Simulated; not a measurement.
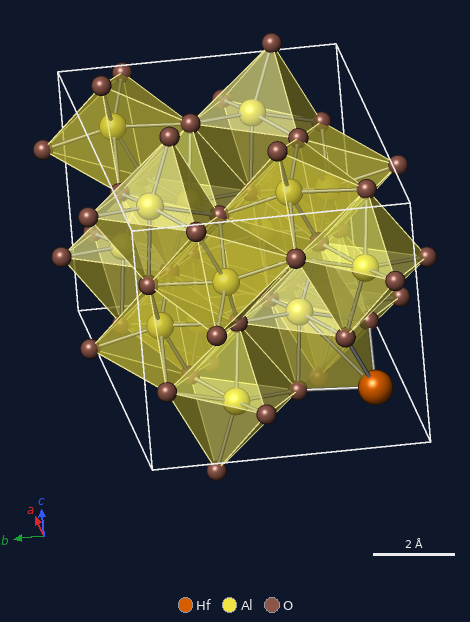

*The input geometry (polyhedral view of the cell of the calculation, seen at an oblique angle; polyhedra are completed across the faces of the cell). An atom can appear more than once, as a periodic image.*

# HfAl$_{15}$O$_{24}$: geometry relaxation (part 1 of 4)

The run: geometry relaxation of HfAl$_{15}$O$_{24}$ (defect cell, 40 atoms in the cell). Method and program: DFT PBEsol, scalar-relativistic, plane waves, PAW, spin-polarised.

The structure derives from a Materials Project entry. It belongs to a series of runs on one base structure; here: Hf_Al, charge +0, atoms relaxed at the host's cell.

Input:
```yaml
crystal:
  lattice:
    - [-4.7738611996, -2.7561900487, 4.3382850848]
    - [4.7738611996, -2.7561900487, 4.3382850848]
    - [0.0, 5.5123800973, 4.3382850848]
  atoms:
    - { symbol: Hf, position: [0.1479209713, 0.1479209713, 0.1479209713], spin: 0.143 }
    - { symbol: Al, position: [0.6479209713, 0.6479209713, 0.1479209713] }
    - { symbol: Al, position: [0.6479209713, 0.1479209713, 0.6479209713] }
    - { symbol: Al, position: [0.1479209713, 0.6479209713, 0.6479209713] }
    - { symbol: Al, position: [0.3520790287, 0.3520790287, 0.3520790287] }
    - { symbol: Al, position: [0.8520790287, 0.8520790287, 0.3520790287] }
    - { symbol: Al, position: [0.8520790287, 0.3520790287, 0.8520790287] }
    - { symbol: Al, position: [0.3520790287, 0.8520790287, 0.8520790287] }
    - { symbol: Al, position: [0.6479209713, 0.6479209713, 0.6479209713] }
    - { symbol: Al, position: [0.1479209713, 0.1479209713, 0.6479209713] }
    - { symbol: Al, position: [0.1479209713, 0.6479209713, 0.1479209713] }
    - { symbol: Al, position: [0.6479209713, 0.1479209713, 0.1479209713] }
    - { symbol: Al, position: [0.8520790287, 0.8520790287, 0.8520790287] }
    - { symbol: Al, position: [0.3520790287, 0.3520790287, 0.8520790287] }
    - { symbol: Al, position: [0.3520790287, 0.8520790287, 0.3520790287] }
    - { symbol: Al, position: [0.8520790287, 0.3520790287, 0.3520790287] }
    - { symbol: O, position: [0.4029299275, 0.5970700725, 0.75] }
    - { symbol: O, position: [0.9029299275, 0.0970700725, 0.75] }
    - { symbol: O, position: [0.9029299275, 0.5970700725, 0.25] }
    - { symbol: O, position: [0.4029299275, 0.0970700725, 0.25], spin: 0.143 }
    - { symbol: O, position: [0.4029299275, 0.25, 0.5970700725] }
    - { symbol: O, position: [0.9029299275, 0.75, 0.5970700725] }
    - { symbol: O, position: [0.9029299275, 0.25, 0.0970700725], spin: 0.143 }
    - { symbol: O, position: [0.4029299275, 0.75, 0.0970700725] }
    - { symbol: O, position: [0.5970700725, 0.75, 0.4029299275] }
    - { symbol: O, position: [0.0970700725, 0.25, 0.4029299275], spin: 0.143 }
    - { symbol: O, position: [0.0970700725, 0.75, 0.9029299275] }
    - { symbol: O, position: [0.5970700725, 0.25, 0.9029299275] }
    - { symbol: O, position: [0.75, 0.4029299275, 0.5970700725] }
    - { symbol: O, position: [0.25, 0.9029299275, 0.5970700725] }
    - { symbol: O, position: [0.25, 0.4029299275, 0.0970700725], spin: 0.143 }
    - { symbol: O, position: [0.75, 0.9029299275, 0.0970700725] }
    - { symbol: O, position: [0.25, 0.5970700725, 0.4029299275] }
    - { symbol: O, position: [0.75, 0.0970700725, 0.4029299275] }
    - { symbol: O, position: [0.75, 0.5970700725, 0.9029299275] }
    - { symbol: O, position: [0.25, 0.0970700725, 0.9029299275], spin: 0.143 }
    - { symbol: O, position: [0.5970700725, 0.4029299275, 0.25] }
    - { symbol: O, position: [0.0970700725, 0.9029299275, 0.25], spin: 0.143 }
    - { symbol: O, position: [0.0970700725, 0.4029299275, 0.75] }
    - { symbol: O, position: [0.5970700725, 0.9029299275, 0.75] }
  host:
    lattice:
      - [2.3869305998, 1.3780950243, 4.3382850848]
      - [-2.3869305998, 1.3780950243, 4.3382850848]
      - [0.0, -2.7561900487, 4.3382850848]
    atoms:
      - { symbol: Al, position: [0.1479209713, 0.1479209713, 0.1479209713] }
      - { symbol: Al, position: [0.3520790287, 0.3520790287, 0.3520790287] }
      - { symbol: Al, position: [0.6479209713, 0.6479209713, 0.6479209713] }
      - { symbol: Al, position: [0.8520790287, 0.8520790287, 0.8520790287] }
      - { symbol: O, position: [0.944140145, 0.555859855, 0.25] }
      - { symbol: O, position: [0.444140145, 0.75, 0.055859855] }
      - { symbol: O, position: [0.555859855, 0.25, 0.944140145] }
      - { symbol: O, position: [0.25, 0.944140145, 0.555859855] }
      - { symbol: O, position: [0.75, 0.055859855, 0.444140145] }
      - { symbol: O, position: [0.055859855, 0.444140145, 0.75] }
basis:
  ecutwfc: 420
  xc_grid: 2
kpoints:
  mp_grid: { grid: [2, 2, 2], shift: [0.5, 0.5, 0.5] }
hamiltonian:
  xc: pbesol
scf:
  occupations: { method: gaussian, width: 0.02 }
  lower_state_search: "off"
output:
  forces: true
  stress: false
  eigenvalues: true
  populations: true
  charged_corrections:
    defect_position: [0.14792097, 0.14792097, 0.14792097]
    epsilon: [[9.717, 0.0, 0.0], [0.0, 9.717, 0.0], [0.0, 0.0, 11.8055]]
  write_density: true
  write_potential: true
  elf: true
  volumetric_format: npy
magnetization:
  spin_polarized: true
relax:
  adjacent_minimum: "off"
  f_tol: 0.03
  max_steps: 40
```

Hardware: 8 threads of Arm Neoverse V1, 24 GiB of memory available, shared host.

Launched with:
```bash
dft run input.yaml --threads 8 --pin off --max-ram 16384MiB --backend cpu --events-out ev --progress --plain --runs-dir out
```

The program's output:
```
Engine: dft, aarch64-unknown-linux-gnu
Pseudopotentials: kind: paw
Pseudopotential: Hf, paw, valence charge 26, recommended cutoff 420 eV (normal), Hf.paw
Pseudopotential: Al, paw, valence charge 3, recommended cutoff 420 eV (normal), Al.paw
Pseudopotential: O, paw, valence charge 6, recommended cutoff 420 eV (normal), O.paw
Functional definition: PBEsol
  exchange = pbesol_x
  correlation = pbesol_c
Crystal: 40 atoms, lattice volume = 342.490 Å³
Basis set: ecut = 420 eV, 6681 PW (Γ), exchange–correlation on 96×96×96 points (8 copies of the dense FFT grid, shifted against one another)
Bands: 149, of which v1, the nominal top of the filled ones, is band 108 counted from 1 (107 counted from 0)
Symmetry: 3 space group operations
Space group: R3 (ITA 146), of the structure as read, at distance tolerance 7.0e-5 Å
Magnetic group: BNS 146.10 (UNI 1240), of the structure as read, at distance tolerance 7.0e-5 Å
k-points: 2 of 8 (time reversal used)
Non-local potential: Hf, projectors of the file, l = 0: 3, l = 1: 2, l = 2: 2, l = 3: 3
Non-local potential: Al, projectors of the file, l = 0: 2, l = 1: 2, l = 2: 1
Non-local potential: O, projectors of the file, l = 0: 2, l = 1: 2, l = 2: 1
PAW form: soft (Blöchl's): semilocal exchange-correlation on the pseudo side does not see the compensation charge
PAW frozen core: Hf, regenerated for the run's functional, and the local potential with it (the file was generated under x = pbe(κ = 0.804, μ = 0.2195149727645171), c = pbe(β = 0.06672455060314922))
PAW frozen core: Al, regenerated for the run's functional, and the local potential with it (the file was generated under x = pbe(κ = 0.804, μ = 0.2195149727645171), c = pbe(β = 0.06672455060314922))
PAW frozen core: O, regenerated for the run's functional, and the local potential with it (the file was generated under x = pbe(κ = 0.804, μ = 0.2195149727645171), c = pbe(β = 0.06672455060314922))
PAW one-centre angular grid: Hf, 590 points (default); XC on 64 Gauss nodes
PAW one-centre angular grid: Al, 110 points (default); XC on 64 Gauss nodes
PAW one-centre angular grid: O, 110 points (default); XC on 64 Gauss nodes
Initial density: superposition of atomic densities (chi_scale 0.1, normalization cell, long waves kept (reshape's long-wave potential 0.57 eV rms))
Starting moments: Σ|m| = 1.001 μB on 7 of 40 sites
Initial wavefunctions: pseudopotential atomic-orbital guess
Functional: x = pbesol(κ = 0.804, μ = 0.12345679012345678), c = pbesol(β = 0.046)
SCF iter   1: F=—  HF=-37028.312827 eV  |F-HF|=—  |Δ(HF+E_count)|=         —  Δρ=9.45e-2 (↑8.75e-2 ↓9.45e-2)  dr2=3.66e2  dr2_m=1.08e-1  M=0.045 μB ∫|m|=0.164 μB  β_m=0.30  ethr=3.10e-3  ⟨swp⟩=6.0  Hψ=2606  notcnv=0  defer=106
preconditioner: auto → Resta (q_TF=auto, 2.525 Å⁻¹)  ε∞=3.4  [insulator: Δε(μ)=0.038 eV  Ē_g=18.591 eV  σ=0.020 eV  W_gap=0.63  n_scr=86 (ndim 8)  ℏωp=28.9 eV  f_vac=0.000  D(μ)=39.83/eV (n_scr^D=558)  ε∞_Penn≈3.4]
spin=Collinear: Resta preconditioning applied to the charge; magnetization (m = ρ↑ − ρ↓) channel mixes plain (no charge-response kernel on spin).
SCF iter   2: F=—  HF=-36991.074393 eV  |F-HF|=—  |Δ(HF+E_count)|=    3.72e1  Δρ=4.03e-2 (↑3.93e-2 ↓4.03e-2)  dr2=2.36e1  dr2_m=1.08e-1  M=0.908 μB ∫|m|=0.915 μB  β_m=0.30  ethr=3.10e-3  ⟨swp⟩=4.0  Hψ=1499  notcnv=0  defer=140
SCF iter   3: F=—  HF=-36984.418045 eV  |F-HF|=—  |Δ(HF+E_count)|=    6.66e0  Δρ=2.24e-2 (↑2.18e-2 ↓2.24e-2)  dr2=6.80e0  dr2_m=6.30e-2  M=1.000 μB ∫|m|=1.005 μB  β_m=0.30  ethr=3.10e-3  ⟨swp⟩=3.0  Hψ=1109  notcnv=0  defer=135
SCF iter   4: F=—  HF=-36982.720470 eV  |F-HF|=—  |Δ(HF+E_count)|=    1.70e0  Δρ=1.29e-2 (↑1.29e-2 ↓1.23e-2)  dr2=9.93e-1  dr2_m=2.95e-2  M=0.500 μB ∫|m|=0.504 μB  β_m=0.30  ethr=3.10e-3  ⟨swp⟩=2.8  Hψ=1053  notcnv=0  defer=138
SCF iter   5: F=—  HF=-36982.678176 eV  |F-HF|=—  |Δ(HF+E_count)|=   4.23e-2  Δρ=4.76e-3 (↑4.56e-3 ↓4.76e-3)  dr2=2.20e-1  dr2_m=1.06e-2  M=0.502 μB ∫|m|=0.516 μB  β_m=0.30  ethr=4.62e-4  ⟨swp⟩=3.0  Hψ=1162  notcnv=0  defer=134
SCF iter   6: F=—  HF=-36982.679556 eV  |F-HF|=—  |Δ(HF+E_count)|=   1.38e-3  Δρ=2.79e-3 (↑2.79e-3 ↓2.21e-3)  dr2=3.12e-2  dr2_m=6.15e-3  M=0.500 μB ∫|m|=0.509 μB  β_m=0.30  ethr=1.03e-4  ⟨swp⟩=3.0  Hψ=950  notcnv=0  defer=134
SCF iter   7: F=—  HF=-36982.675907 eV  |F-HF|=—  |Δ(HF+E_count)|=   3.65e-3  Δρ=1.62e-3 (↑1.62e-3 ↓1.12e-3)  dr2=5.75e-3  dr2_m=3.49e-3  M=0.500 μB ∫|m|=0.511 μB  β_m=0.30  ethr=1.45e-5  ⟨swp⟩=2.5  Hψ=822  notcnv=0  defer=137
Mixer restart at iter 7: flushing history
spin-set hold released at iteration 7 (site moments contracting): the magnetisation degrees of freedom join the quasi-Newton model from the next iteration; the mixer history was flushed
SCF iter   8: F=—  HF=-36982.675873 eV  |F-HF|=—  |Δ(HF+E_count)|=   3.43e-5  Δρ=1.15e-3 (↑1.15e-3 ↓8.28e-4)  dr2=2.64e-3  dr2_m=2.00e-3  M=0.500 μB ∫|m|=0.513 μB  β_m=0.65  ethr=2.68e-6  ⟨swp⟩=2.0  Hψ=536  notcnv=0  defer=137
SCF iter   9: F=—  HF=-36982.676600 eV  |F-HF|=—  |Δ(HF+E_count)|=   7.27e-4  Δρ=2.17e-4 (↑2.17e-4 ↓1.73e-4)  dr2=1.95e-4  dr2_m=7.45e-5  M=0.500 μB ∫|m|=0.523 μB  β_m=0.64  ethr=1.23e-6  ⟨swp⟩=2.0  Hψ=898  notcnv=0  defer=137
SCF iter  10: F=—  HF=-36982.676634 eV  |F-HF|=—  |Δ(HF+E_count)|=   3.37e-5  Δρ=1.35e-4 (↑1.35e-4 ↓9.02e-5)  dr2=7.80e-5  dr2_m=2.35e-5  M=0.500 μB ∫|m|=0.525 μB  β_m=0.72  ethr=9.09e-8  ⟨swp⟩=2.5  Hψ=900  notcnv=0  defer=137
SCF iter  11: F=—  HF=-36982.676669 eV  |F-HF|=—  |Δ(HF+E_count)|=   3.49e-5  Δρ=7.16e-5 (↑7.16e-5 ↓5.87e-5)  dr2=2.77e-5  dr2_m=5.55e-6  M=0.500 μB ∫|m|=0.527 μB  β_m=0.68  ethr=3.63e-8  ⟨swp⟩=2.8  Hψ=894  notcnv=0  defer=137
iter 12 did not close the SCF: its close was put off for a magnetic moment that had not settled (scf_convergence_deferred on its scf_iter line)
SCF iter  12: F=-36982.676675 eV  HF=-36982.676673 eV  |F-HF|=2.07e-6  |Δ(HF+E_count)|=   4.48e-6  Δρ=4.83e-5 (↑4.83e-5 ↓1.04e-5)  dr2=5.51e-6  dr2_m=2.33e-6  M=0.500 μB ∫|m|=0.528 μB  β_m=0.84  ethr=1.05e-8  ⟨swp⟩=24.8  Hψ=7177  notcnv=0
iter 13 did not close the SCF: its close was put off for a magnetic moment that had not settled (scf_convergence_deferred on its scf_iter line)
SCF iter  13: F=-36982.676680 eV  HF=-36982.676680 eV  |F-HF|=1.50e-7  |Δ(HF+E_count)|=   7.22e-6  Δρ=2.65e-5 (↑2.65e-5 ↓1.04e-5)  dr2=2.30e-6  dr2_m=6.17e-7  M=0.500 μB ∫|m|=0.529 μB  β_m=0.92  ethr=2.56e-9  ⟨swp⟩=9.2  Hψ=4121  notcnv=0
SCF iter  14: F=-36982.676682 eV  HF=-36982.676683 eV  |F-HF|=1.08e-6  |Δ(HF+E_count)|=   2.43e-6  Δρ=1.19e-5 (↑1.19e-5 ↓1.16e-5)  dr2=1.31e-6  dr2_m=2.56e-8  M=0.500 μB ∫|m|=0.529 μB  ethr=1.07e-9  ⟨swp⟩=9.0  Hψ=4093  notcnv=0
SCF 1 converged in 14 iterations: F = -36982.676682 eV  dr2 = 1.31e-6
  greatest PAW one-centre occupation: 0.998 electrons in one spin orbital (limit 2), on the Hf atom at site 0 (counted from 0), in its partial waves of l = 0
relax step   1: F+E_penalty+E_count = -36982.67668165 eV  Δ(F+E_penalty+E_count) = +0.000e0 eV  max|allowed force component| = 5.332e0 eV/Å  Δτ_max = 0.0000 Å  (14 SCF iters, dr2 threshold 2.25e-5 eV, accepted)
Initial density: handed on by an earlier stage of this run
Starting moments: Σ|m| = 1.001 μB on 7 of 40 sites; this step starts from the density that it was given
Initial wavefunctions: those handed on with the density
iter 1 solved again at ethr=2.91e-4 eV; its pass at ethr=3.10e-3 eV (dr2=6.26e-1 eV) is discarded
SCF iter   1: F=—  HF=-36985.043413 eV  |F-HF|=—  |Δ(HF+E_count)|=         —  Δρ=8.91e-3 (↑8.91e-3 ↓7.10e-3)  dr2=6.28e-1  dr2_m=6.28e-2  M=1.000 μB ∫|m|=1.017 μB  β_m=0.30  ethr=2.91e-4  ⟨swp⟩=1.2  Hψ=2132  notcnv=0  defer=142
preconditioner: auto → Resta (q_TF=auto, 2.525 Å⁻¹)  ε∞=3.8  [insulator: Δε(μ)=0.047 eV  Ē_g=17.212 eV  σ=0.020 eV  W_gap=0.89  n_scr=86 (ndim 8)  ℏωp=28.9 eV  f_vac=0.000  D(μ)=6.40/eV (n_scr^D=32)  ε∞_Penn≈3.8]
spin=Collinear: Resta preconditioning applied to the charge; magnetization (m = ρ↑ − ρ↓) channel mixes plain (no charge-response kernel on spin).
SCF iter   2: F=—  HF=-36984.984860 eV  |F-HF|=—  |Δ(HF+E_count)|=   5.86e-2  Δρ=7.62e-3 (↑7.62e-3 ↓4.62e-3)  dr2=3.28e-1  dr2_m=4.86e-2  M=1.000 μB ∫|m|=1.019 μB  β_m=0.65  ethr=2.91e-4  ⟨swp⟩=2.5  Hψ=903  notcnv=0  defer=142
SCF iter   3: F=—  HF=-36984.953494 eV  |F-HF|=—  |Δ(HF+E_count)|=   3.14e-2  Δρ=1.43e-3 (↑1.43e-3 ↓1.39e-3)  dr2=2.21e-2  dr2_m=1.83e-4  M=1.000 μB ∫|m|=1.026 μB  β_m=0.64  ethr=1.53e-4  ⟨swp⟩=3.8  Hψ=920  notcnv=0  defer=143
SCF iter   4: F=—  HF=-36984.947550 eV  |F-HF|=—  |Δ(HF+E_count)|=   5.94e-3  Δρ=6.38e-4 (↑6.38e-4 ↓5.08e-4)  dr2=2.56e-3  dr2_m=3.04e-4  M=1.000 μB ∫|m|=1.027 μB  β_m=0.60  ethr=1.03e-5  ⟨swp⟩=2.0  Hψ=1093  notcnv=0  defer=145
SCF iter   5: F=—  HF=-36984.947363 eV  |F-HF|=—  |Δ(HF+E_count)|=   1.87e-4  Δρ=2.89e-4 (↑2.89e-4 ↓2.25e-4)  dr2=5.08e-4  dr2_m=6.56e-5  M=1.000 μB ∫|m|=1.027 μB  β_m=0.71  ethr=1.19e-6  ⟨swp⟩=2.0  Hψ=893  notcnv=0  defer=145
SCF iter   6: F=—  HF=-36984.947577 eV  |F-HF|=—  |Δ(HF+E_count)|=   2.14e-4  Δρ=1.55e-4 (↑1.55e-4 ↓1.27e-4)  dr2=2.05e-4  dr2_m=1.15e-5  M=1.000 μB ∫|m|=1.027 μB  β_m=0.63  ethr=2.36e-7  ⟨swp⟩=2.0  Hψ=890  notcnv=0  defer=145
iter 7 did not close the SCF: its close was put off for a magnetic moment that had not settled (scf_convergence_deferred on its scf_iter line)
SCF iter   7: F=-36984.947533 eV  HF=-36984.947534 eV  |F-HF|=1.09e-6  |Δ(HF+E_count)|=   4.28e-5  Δρ=6.77e-5 (↑6.77e-5 ↓2.24e-5)  dr2=1.57e-5  dr2_m=3.44e-6  M=1.000 μB ∫|m|=1.027 μB  β_m=0.82  ethr=4.65e-8  ⟨swp⟩=20.0  Hψ=5879  notcnv=0
SCF iter   8: F=-36984.947537 eV  HF=-36984.947537 eV  |F-HF|=3.07e-7  |Δ(HF+E_count)|=   2.88e-6  Δρ=8.74e-6 (↑8.74e-6 ↓7.96e-6)  dr2=7.77e-7  dr2_m=1.25e-8  M=1.000 μB ∫|m|=1.027 μB  ethr=7.29e-9  ⟨swp⟩=9.5  Hψ=4195  notcnv=0
SCF 2 converged in 8 iterations: F = -36984.947537 eV  dr2 = 7.77e-7
[... from here on the iterations of each SCF are left out, up to the last one ...]
```

The PBEsol relaxation behind this (40 atoms in its input) took 49 s on 8 threads of Arm Neoverse V1. The machine was shared with other jobs. The program was a development build.
